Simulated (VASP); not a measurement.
# Mg2BrCl3: accuracy against cost in the precision settings and speed settings, part 3 of 5

Aim: find what the precision settings and speed settings change for Mg2BrCl3, and what they cost. The atoms are off their equilibrium sites, so that forces can be compared too. The series runs use PBE, on a cell relaxed with PBE. The cell is invented: it takes the structure of a Materials Project entry for MgCl2 (space group 2 there), with some of its atoms replaced by other elements, volume scaled by an estimate. It may not be a known or stable phase.

VASP 6.6.1; PBE; plane waves and PAW (Br, Cl, Mg); invented cell.

Still holding for the runs below: Spin-orbit coupling is off here; it would split degenerate levels, and it lifts a valence top of Br p states by about 0.1 eV.

So far. Step 6 (Precision settings: PREC = Single): Against the first of the series the energy moves by -0.31 meV an atom while the pressure stays within 0.01 GPa, after 14 cycles in 39 s. Step 7 (Precision settings: PREC = Accurate): Against the first of the series the energy moves by -0.36 meV an atom while the pressure stays within 0.01 GPa, after 14 cycles in 46 s.

## Step 8: Precision settings: LREAL = Auto

File INCAR:

```
SYSTEM = Mg2BrCl3
PREC = Accurate
ENCUT = 400
EDIFF = 1E-06
NELM = 100
ISMEAR = -1
SIGMA = 0.05
LREAL = Auto
ALGO = Normal
GGA = PE
NBANDS = 22
LORBIT = 11
LWAVE = .FALSE.
LCHARG = .FALSE.
KPAR = 8
ISIF = 2
```

File POSCAR:

```
Mg2BrCl3
1.0
    6.8250522344      0.0123374072     -0.0203061969
    1.5694631944      7.1769037554     -0.1079299663
    2.9025531970      2.4592977586      6.0192145089
Br Cl Mg
1 3 2
Direct
    0.5020500000      0.5068460000      0.0013990000
    0.7821230000      0.9843190000      0.9002250000
    0.2155710000      0.0160030000      0.1001490000
    0.4998520000     -0.0011410000      0.4955620000
    0.4904050000      0.8724270000      0.8597500000
    0.4928770000      0.1302090000      0.1452690000
```

File KPOINTS:

```
Automatic mesh
0
Gamma
5 4 5
0 0 0
```

Potentials, in the order of the species: Br, Cl and Mg (PBE family, release 64).

On the command line:

```
mpirun -np 8 vasp_std
```

Log:

```text
[banner, memory and clock lines left out]
running    8 mpi-ranks, on    1 nodes
[...]
[... a notice as in an earlier step ...]

|                                                                             |
|               ----> ADVICE to this user running VASP <----                  |
|                                                                             |
|     You have a (more or less) 'small supercell' and for smaller cells       |
|     it is recommended to use the reciprocal-space projection scheme!        |
|     The real-space optimization is not efficient for small cells and it     |
|     is also less accurate ...                                               |
|     Therefore, set LREAL=.FALSE. in the INCAR file.                         |
|                                                                             |

 LDA part: xc-table for (Slater+PW92), standard interpolation
 POSCAR, INCAR and KPOINTS ok, starting setup
[...]
entering main loop
       N       E                     dE             d eps       ncg     rms          rms(c)
DAV:   1     0.212935172086E+03    0.21294E+03   -0.99402E+03  2244   0.899E+02
DAV:   2     0.964549958532E+01   -0.20329E+03   -0.19585E+03  3358   0.188E+02
DAV:   3    -0.202881802661E+02   -0.29934E+02   -0.29814E+02  2820   0.831E+01
DAV:   4    -0.209345886997E+02   -0.64641E+00   -0.64575E+00  2796   0.153E+01
[...]
DAV:  12    -0.199864436175E+02   -0.88688E-06   -0.13265E-05  2772   0.208E-02    0.178E-02
DAV:  13    -0.199864490724E+02   -0.54549E-05   -0.11477E-05  2694   0.198E-02    0.546E-03
DAV:  14    -0.199864490839E+02   -0.11528E-07   -0.45527E-07  2016   0.503E-03
   1 F= -.19986449E+02 E0= -.19986449E+02  d E =-.399911E-10
```

It took 56 s on 8 MPI ranks of AMD EPYC 7R43, shared host; peak memory 3 GiB.

From OUTCAR (step 8):

```text
  Total       -1.4205156     -0.2520773      0.2971256     -0.2514565     -0.6291739      0.3465687
  in kB       -7.6662903     -1.3604201      1.6035382     -1.3570697     -3.3955487      1.8703747
  external PRESSURE =      -2.4743907 kB  Pullay stress =       0.0000000 kB

 POSITION                                       TOTAL-FORCE (eV/Angst)
 -----------------------------------------------------------------------------------
      4.22605      3.64722     -0.05648        -0.019683     -0.363281      0.138470
      9.49583      9.28793      5.29653        -0.579647      0.093224      0.123720
      1.78709      0.36381      0.59671         0.189278      0.114643      0.018905
      6.41758      8.39362      2.86494         0.101197      0.005276      0.262777
      7.21175      8.38176      5.07090         0.411319      0.426609      0.014896
      3.98992      1.29784      0.85034        -0.102463     -0.276472     -0.558768
 -----------------------------------------------------------------------------------
    total drift:                                0.001349      0.005768     -0.003129

  FREE ENERGIE OF THE ION-ELECTRON SYSTEM (eV)
  ---------------------------------------------------
  free  energy   TOTEN  =       -19.9864490839 eV

  energy  without entropy=      -19.9864490839  energy(sigma->0) =      -19.98644908

[... 2 parts as in an earlier step ...]

[... 1 further part left out ...]
[key lines of the parts left out:]
E-fermi :  -2.7108
```

Against PREC = Accurate, on which this run builds, the energy moves by -0.26 meV an atom while the pressure stays within 0.01 GPa, after 14 cycles in 56 s.

## Step 9: Precision settings: ADDGRID on

Edit INCAR of step 8 so:

```diff
@@ -7,3 +7,3 @@
 SIGMA = 0.05
-LREAL = Auto
+LREAL = .FALSE.
 ALGO = Normal
@@ -16 +16,2 @@
 ISIF = 2
+ADDGRID = .TRUE.
```

POSCAR is that of step 8.

KPOINTS is that of step 8.

On the command line:

```
mpirun -np 8 vasp_std
```

Log:

```text
[... set-up lines as in an earlier step ...]
 entering main loop
       N       E                     dE             d eps       ncg     rms          rms(c)
DAV:   1     0.212937373330E+03    0.21294E+03   -0.99402E+03  2244   0.899E+02
DAV:   2     0.964702396379E+01   -0.20329E+03   -0.19585E+03  3358   0.188E+02
DAV:   3    -0.202867425365E+02   -0.29934E+02   -0.29814E+02  2820   0.831E+01
DAV:   4    -0.209331475312E+02   -0.64640E+00   -0.64574E+00  2796   0.153E+01
[...]
DAV:  12    -0.199849081686E+02   -0.91404E-06   -0.13269E-05  2772   0.208E-02    0.178E-02
DAV:  13    -0.199849136391E+02   -0.54706E-05   -0.11469E-05  2694   0.198E-02    0.546E-03
DAV:  14    -0.199849136528E+02   -0.13658E-07   -0.45515E-07  2016   0.503E-03
   1 F= -.19984914E+02 E0= -.19984914E+02  d E =-.399948E-10
```

It took 56 s on 8 MPI ranks; peak memory 4.8 GiB.

OUTCAR, selected parts (step 9):

```text
  Total       -1.4234412     -0.2535763      0.2955372     -0.2504193     -0.6303717      0.3464971
  in kB       -7.6820791     -1.3685098      1.5949661     -1.3514718     -3.4020131      1.8699881
  external PRESSURE =      -2.4852076 kB  Pullay stress =       0.0000000 kB

 POSITION                                       TOTAL-FORCE (eV/Angst)
 -----------------------------------------------------------------------------------
      4.22605      3.64722     -0.05648        -0.019514     -0.367271      0.139275
      9.49583      9.28793      5.29653        -0.579472      0.094104      0.123197
      1.78709      0.36381      0.59671         0.189472      0.115598      0.018517
      6.41758      8.39362      2.86494         0.101192      0.006241      0.262176
      7.21175      8.38176      5.07090         0.410002      0.427956      0.013927
      3.98992      1.29784      0.85034        -0.101680     -0.276628     -0.557092
 -----------------------------------------------------------------------------------
    total drift:                                0.000470     -0.000173     -0.000310

  FREE ENERGIE OF THE ION-ELECTRON SYSTEM (eV)
  ---------------------------------------------------
  free  energy   TOTEN  =       -19.9849136528 eV

  energy  without entropy=      -19.9849136528  energy(sigma->0) =      -19.98491365

[... 2 parts as in an earlier step ...]

[... 1 further part left out ...]
[key lines of the parts left out:]
E-fermi :  -2.7107
```

Against PREC = Accurate, on which this run builds, the energy stays within 0.01 meV an atom and the pressure within 0.01 GPa, after 14 cycles in 56 s.

## Step 10: Precision settings: LASPH on

Edit INCAR of step 9 so:

```diff
@@ -16,2 +16,2 @@
 ISIF = 2
-ADDGRID = .TRUE.
+LASPH = .TRUE.
```

POSCAR is that of step 9.

KPOINTS is that of step 9.

On the command line:

```
mpirun -np 8 vasp_std
```

Log:

```text
[... set-up lines as in an earlier step ...]
 entering main loop
       N       E                     dE             d eps       ncg     rms          rms(c)
[... 1 cycle as in an earlier step ...]
DAV:   2     0.964703142153E+01   -0.20329E+03   -0.19585E+03  3358   0.188E+02
[... 3 cycles as in an earlier step ...]
DAV:   6    -0.200582273986E+02    0.88846E+00   -0.16882E+00  2694   0.568E+00    0.385E+00
DAV:   7    -0.199680348029E+02    0.90193E-01   -0.46098E-01  2700   0.297E+00    0.229E+00
DAV:   8    -0.199855394985E+02   -0.17505E-01   -0.38592E-02  2754   0.124E+00    0.306E-01
DAV:   9    -0.199861458248E+02   -0.60633E-03   -0.23157E-03  2820   0.268E-01    0.181E-01
DAV:  10    -0.199870061291E+02   -0.86030E-03   -0.92182E-04  2742   0.183E-01    0.534E-02
DAV:  11    -0.199870956705E+02   -0.89541E-04   -0.19543E-04  2846   0.752E-02    0.279E-02
DAV:  12    -0.199870967673E+02   -0.10968E-05   -0.14584E-05  2766   0.215E-02    0.167E-02
DAV:  13    -0.199871021522E+02   -0.53849E-05   -0.10719E-05  2688   0.194E-02    0.550E-03
DAV:  14    -0.199871021547E+02   -0.24520E-08   -0.46469E-07  2016   0.507E-03
   1 F= -.19987102E+02 E0= -.19987102E+02  d E =-.390522E-10
```

Elapsed: 40 s, on 8 MPI ranks; peak memory 3.7 GiB.

OUTCAR, selected parts (step 10):

```text
  Total       -1.4184442     -0.2490540      0.3010273     -0.2513732     -0.6316329      0.3463318
  in kB       -7.6551114     -1.3441034      1.6245951     -1.3566197     -3.4088192      1.8690959
  external PRESSURE =      -2.4582065 kB  Pullay stress =       0.0000000 kB

 POSITION                                       TOTAL-FORCE (eV/Angst)
 -----------------------------------------------------------------------------------
      4.22605      3.64722     -0.05648        -0.019485     -0.367023      0.139198
      9.49583      9.28793      5.29653        -0.578184      0.093742      0.122688
      1.78709      0.36381      0.59671         0.187877      0.115990      0.019124
      6.41758      8.39362      2.86494         0.101411      0.006092      0.262505
      7.21175      8.38176      5.07090         0.410638      0.428699      0.014437
      3.98992      1.29784      0.85034        -0.102258     -0.277500     -0.557952
 -----------------------------------------------------------------------------------
    total drift:                                0.000292     -0.000134     -0.000312

  FREE ENERGIE OF THE ION-ELECTRON SYSTEM (eV)
  ---------------------------------------------------
  free  energy   TOTEN  =       -19.9871021547 eV

  energy  without entropy=      -19.9871021546  energy(sigma->0) =      -19.98710215

[... 2 parts as in an earlier step ...]

[... 1 further part left out ...]
[key lines of the parts left out:]
E-fermi :  -2.7103
```

Against PREC = Accurate, on which this run builds, the energy moves by -0.37 meV an atom while the pressure stays within 0.01 GPa, after 14 cycles in 40 s.

## Step 11: The precision settings series as a table

This step: convergence of PBE results with the precision; plane waves and PAW; invented cell (VASP 6.6.1).

No new run; the numbers come from the runs before.

Differences are taken from the run with PREC = Normal. Results of the series, by row:

```csv
setting,status,energy less the reference (meV/atom),pressure (GPa),largest force difference (meV/Å),gap (eV),SCF cycles,wall time (s)
PREC = Low,converged,0.3531,-0.2518,9.824,4.61,14,23
PREC = Medium,converged,0.003582,-0.2503,2.181,4.611,14,23
PREC = Normal,converged,0,-0.249,0,4.611,14,25
PREC = Single,converged,0.04531,-0.2507,5.26,4.61,14,39
PREC = Accurate,converged,-0.01124,-0.2485,0.497,4.611,14,46
LREAL = Auto,converged,-0.2677,-0.2474,3.767,4.611,14,56
ADDGRID = .TRUE.,converged,-0.01179,-0.2485,0.471,4.611,14,56
LASPH = .TRUE.,converged,-0.3765,-0.2458,2.066,4.613,14,40
```

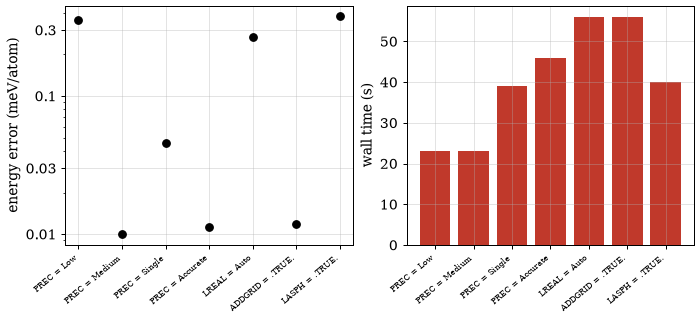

The energy error in size, against the reference run (errors under 0.01 are drawn at 0.01), and the wall time by setting.

## Step 12: Speed settings: KPAR = 1, NCORE = 1

This step: PBE; plane waves and PAW (Br, Cl, Mg); invented cell (VASP 6.6.1).

KPAR splits the ranks over k-points and NCORE shares a band among ranks; these and NSIM or LPLANE change the time, not the physics, while LREAL, PREC, ALGO and ISYM can move both.

Edit INCAR of step 10 so:

```diff
@@ -14,4 +14,4 @@
 LCHARG = .FALSE.
-KPAR = 8
+KPAR = 1
+NCORE = 1
 ISIF = 2
-LASPH = .TRUE.
```

POSCAR is that of step 10.

KPOINTS is that of step 10.

On the command line:

```
mpirun -np 8 vasp_std
```

Log:

```text
[banner, memory and clock lines left out]
running    8 mpi-ranks, on    1 nodes
 distrk:  each k-point on    8 cores,    1 groups
 distr:  one band on    1 cores,    8 groups

 POSCAR found type information on POSCAR BrClMg
 POSCAR found :  3 types and       6 ions
 [... a notice as in an earlier step ...]

 LDA part: xc-table for (Slater+PW92), standard interpolation
|                                                                             |
|           W    W    AA    RRRRR   N    N  II  N    N   GGGG   !!!           |
|           W    W   A  A   R    R  NN   N  II  NN   N  G    G  !!!           |
|           W    W  A    A  R    R  N N  N  II  N N  N  G       !!!           |
|           W WW W  AAAAAA  RRRRR   N  N N  II  N  N N  G  GGG   !            |
|           WW  WW  A    A  R   R   N   NN  II  N   NN  G    G                |
|           W    W  A    A  R    R  N    N  II  N    N   GGGG   !!!           |
|                                                                             |
|     The number of bands has been changed from the values supplied in        |
|     The orbitals not found in the WAVECAR file will be initialized with     |
|     random numbers, which is usually adequate. For correlated               |
|     calculations, however, you should redo the groundstate calculation.     |
|     I found NBANDS = 22. Now, NBANDS = 24.                                  |
|                                                                             |

 POSCAR, INCAR and KPOINTS ok, starting setup
 FFT: planning ... GRIDC
 FFT: planning ... GRID_SOFT
 FFT: planning ... GRID
 WAVECAR not read
 entering main loop
       N       E                     dE             d eps       ncg     rms          rms(c)
DAV:   1     0.208928655893E+03    0.20893E+03   -0.98334E+03  2448   0.825E+02
DAV:   2     0.820851032389E+01   -0.20072E+03   -0.19095E+03  3648   0.175E+02
DAV:   3    -0.203660091417E+02   -0.28575E+02   -0.28452E+02  3232   0.760E+01
DAV:   4    -0.209357223313E+02   -0.56971E+00   -0.56934E+00  3128   0.135E+01
DAV:   5    -0.209467804192E+02   -0.11058E-01   -0.11057E-01  3248   0.191E+00    0.527E+00
DAV:   6    -0.200569291719E+02    0.88985E+00   -0.15689E+00  3016   0.521E+00    0.381E+00
DAV:   7    -0.199663327187E+02    0.90596E-01   -0.42849E-01  3168   0.273E+00    0.229E+00
DAV:   8    -0.199835896491E+02   -0.17257E-01   -0.38339E-02  3192   0.114E+00    0.335E-01
DAV:   9    -0.199839431129E+02   -0.35346E-03   -0.19829E-03  3208   0.242E-01    0.174E-01
DAV:  10    -0.199847879836E+02   -0.84487E-03   -0.88538E-04  3184   0.167E-01    0.544E-02
DAV:  11    -0.199849026996E+02   -0.11472E-03   -0.19775E-04  3176   0.738E-02    0.299E-02
DAV:  12    -0.199849051367E+02   -0.24371E-05   -0.13233E-05  3152   0.197E-02    0.182E-02
DAV:  13    -0.199849103689E+02   -0.52322E-05   -0.10671E-05  3080   0.178E-02    0.529E-03
DAV:  14    -0.199849103756E+02   -0.66523E-08   -0.43790E-07  2432   0.467E-03
   1 F= -.19984910E+02 E0= -.19984910E+02  d E =-.115329E-09
```

Elapsed: 38 s, on 8 MPI ranks; peak memory 1.6 GiB.

OUTCAR, selected parts (step 12):

```text
   k-points           NKPTS =     51   k-points in BZ     NKDIM =     51   number of bands    NBANDS=     24

   NELECT =      32.0000    total number of electrons

 E-fermi :  -2.7659

 k-point     1 :       0.0000    0.0000    0.0000
  band No.  band energies     occupation
    ...
     12      -4.6272      2.00000
     13      -4.4238      2.00000
     14      -4.3487      2.00000
     15      -4.1389      2.00000
     16      -3.8920      2.00000
     17       0.7283      0.00000
     18       2.9601      0.00000
     19       3.7627      0.00000
     20       3.8311      0.00000
     21       4.1029      0.00000
    ...

  Total       -1.4240754     -0.2535711      0.2949962     -0.2503762     -0.6305380      0.3466249
  in kB       -7.6855019     -1.3684816      1.5920460     -1.3512392     -3.4029106      1.8706779
  external PRESSURE =      -2.4873125 kB  Pullay stress =       0.0000000 kB

 POSITION                                       TOTAL-FORCE (eV/Angst)
 -----------------------------------------------------------------------------------
      4.22605      3.64722     -0.05648        -0.019616     -0.367200      0.139248
      9.49583      9.28793      5.29653        -0.579410      0.094011      0.123081
      1.78709      0.36381      0.59671         0.189370      0.115698      0.018550
      6.41758      8.39362      2.86494         0.101250      0.006177      0.262306
      7.21175      8.38176      5.07090         0.410047      0.427957      0.013913
      3.98992      1.29784      0.85034        -0.101642     -0.276642     -0.557097
 -----------------------------------------------------------------------------------
    total drift:                                0.000223     -0.000124     -0.000258

  FREE ENERGIE OF THE ION-ELECTRON SYSTEM (eV)
  ---------------------------------------------------
  free  energy   TOTEN  =       -19.9849103756 eV

  energy  without entropy=      -19.9849103755  energy(sigma->0) =      -19.98491038

[... 6 parts as in an earlier step ...]

[... 10 further parts left out ...]
```

Numbers from this step:

```
bands                          : 24
free energy (TOTEN)            : -19.98 eV
Fermi energy                   : -2.766 eV
pressure                       : -0.2487 GPa
gap on the k-mesh              : 4.611 eV
least direct gap on the k-mesh : 4.620 eV
```

The series starts at -3.3308 eV an atom and -0.25 GPa, after 14 cycles in 38 s.

## Step 13: Speed settings: KPAR = 1, NCORE = 2

Edit INCAR of step 12 so:

```diff
@@ -15,3 +15,3 @@
 KPAR = 1
-NCORE = 1
+NCORE = 2
 ISIF = 2
```

POSCAR is that of step 12.

KPOINTS is that of step 12.

On the command line:

```
mpirun -np 8 vasp_std
```

Log:

```text
[banner, memory and clock lines left out]
running    8 mpi-ranks, on    1 nodes
[...]
LDA part: xc-table for (Slater+PW92), standard interpolation
 [... a notice as in an earlier step ...]

 POSCAR, INCAR and KPOINTS ok, starting setup
[...]
entering main loop
       N       E                     dE             d eps       ncg     rms          rms(c)
[... 4 cycles as in an earlier step ...]
DAV:   5    -0.209467804193E+02   -0.11058E-01   -0.11057E-01  3248   0.191E+00    0.527E+00
DAV:   6    -0.200569291718E+02    0.88985E+00   -0.15689E+00  3016   0.521E+00    0.381E+00
DAV:   7    -0.199663327186E+02    0.90596E-01   -0.42849E-01  3168   0.273E+00    0.229E+00
[... 2 cycles as in an earlier step ...]
DAV:  10    -0.199847879837E+02   -0.84487E-03   -0.88538E-04  3184   0.167E-01    0.544E-02
[... 3 cycles as in an earlier step ...]
DAV:  14    -0.199849103756E+02   -0.66200E-08   -0.43790E-07  2432   0.467E-03
   1 F= -.19984910E+02 E0= -.19984910E+02  d E =-.115329E-09
```

Elapsed: 33 s, on 8 MPI ranks; peak memory 1.2 GiB; 4.3 min of CPU time.

OUTCAR, selected parts (step 13):

```text
  Total       -1.4240754     -0.2535711      0.2949962     -0.2503762     -0.6305380      0.3466249
  in kB       -7.6855018     -1.3684816      1.5920459     -1.3512391     -3.4029106      1.8706776
  external PRESSURE =      -2.4873125 kB  Pullay stress =       0.0000000 kB

  energy  without entropy=      -19.9849103754  energy(sigma->0) =      -19.98491038

[... 4 parts as in an earlier step ...]

[... 1 further part left out ...]
[key lines of the parts left out:]
E-fermi :  -2.7659
```

Against the first of the series the energy stays within 0.01 meV an atom and the pressure within 0.01 GPa, after 14 cycles in 33 s.

(Part 3 of 5 ends here.)

[Lines on the potential files, build, host, timing and source positions are cut from VASP's logs without a mark.]

[Logs are printed without paths, hosts, clocks, repeated set-up lines and the standing remarks that a program may print on its own settings, such as how far it seeks lower states.]

[Hosts, paths, dates, database ids (printed as entryN), source tags and the programs' standing remarks are cut or masked in the printed files.]

[A measured line is paired with the nearest computed mode of its activity, which favours agreement.]

[In band tables of VASP the shares of atoms and orbitals are scaled to a sum of 1 inside the atoms' spheres.]
